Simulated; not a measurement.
# F_i in LiNbF₆: formation energy and charge states

An F interstitial, placed in a void with 6 neighbours (F_i) in LiNbF₆ (R3̄), in a supercell of 64 atoms. The energies are PBEsol results of an electronic-structure code. Formation energies are given with chemical potentials of the pure elements. For F this is the F-rich limit, where the defect costs the least; other conditions shift all charge states alike. The solid line is the lowest formation energy, dotted lines continue each charge state, and the slope is the charge.

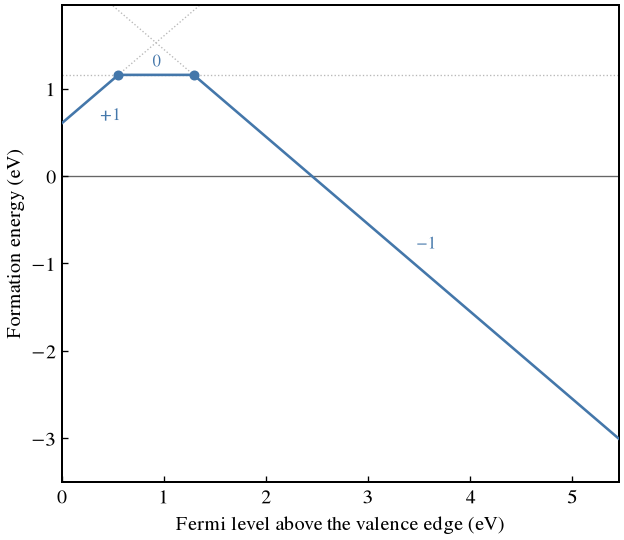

## Exercises

1. Which charge state is the lowest with the Fermi level 4.4 eV above the valence edge, and what does the defect cost there?
2. Where is the level ε(+1/0)?
3. Does it act as a donor or an acceptor when the Fermi level is in the middle of the gap?

## Answers

1. −1, at −1.95 eV.
2. 0.56 eV above the valence edge, which is 4.90 eV below the conduction edge.
3. As an acceptor: it is negatively charged.

Where a line runs below zero the crystal would take up the defect until the Fermi level has moved. Charge states from +1 to −1 were run. Only this site was run; in some charge states another one may be lower. Charged states carry corrections for the periodic images and the potential's zero, of up to 0.40 eV. The gap of 5.46 eV is that of PBEsol, which is as a rule too small; with a hybrid functional levels can move by an eV or more too. Whether LiNbF₆ takes this structure at room conditions isn't tested here.

Unless a measurement is named, the values are calculated.

Wall times in the study that this comes from, which may hold more runs than are used here, all on 4 threads of Arm Neoverse V2, shared host:

| run | level | formula | atoms | charge | k-mesh | cutoff | runs | wall time |
| --- | --- | --- | --- | --- | --- | --- | --- | --- |
| relaxation of atoms | PBEsol | Li8Nb8F49 | 65 | -1 | 1×1×1 | 420 eV | 1 | 95 s |
| relaxation of atoms | PBEsol, spin-polarised | Li8Nb8F49 | 65 | 0 | 1×1×1 | 420 eV | 1 | 6 min |
| relaxation of atoms | PBEsol | Li8Nb8F49 | 65 | +1 | 1×1×1 | 420 eV | 1 | 7 min |
| relaxation of atoms | PBEsol, spin-polarised | Li8Nb8F49 | 65 | +1 | 1×1×1 | 420 eV | 1 | 7.9 min |
| relaxation of atoms | PBEsol | LiNbF6 | 64 | 0 | 1×1×1 | 420 eV | 1 | 12 s |
| SCF and bands | PBEsol | LiNbF6 | 8 | 0 | 6×6×6 | 420 eV | 2 | 6.8 to 7.2 s each |
| SCF, from a saved state | PBEsol | Li8Nb8F49 | 65 | -1 | 2×2×2 | 420 eV | 1 | 73 s |
| SCF, from a saved state | PBEsol, spin-polarised | Li8Nb8F49 | 65 | 0 | 2×2×2 | 420 eV | 3 | 3.5 to 6.5 min each |
| SCF and fields at the nuclei, from a saved state | PBEsol, spin-polarised | Li8Nb8F49 | 65 | 0 | 2×2×2 | 420 eV | 1 | 2.1 min |
| SCF, from a saved state | PBEsol | Li8Nb8F49 | 65 | +1 | 2×2×2 | 420 eV | 1 | 73 s |
| SCF and fields at the nuclei, from a saved state | PBEsol, spin-polarised | Li8Nb8F49 | 65 | +1 | 2×2×2 | 420 eV | 1 | 2.1 min |
| SCF | PBEsol | LiNbF6 | 64 | 0 | 2×2×2 | 420 eV | 1 | 17 s |
| place-levels (post-processing) | PBEsol | Li8Nb8F49 | 65 | 0 | – | – | 1 | 0.43 s |

Each time is that of one step. Some steps read the files of earlier runs, which need not all be listed here.
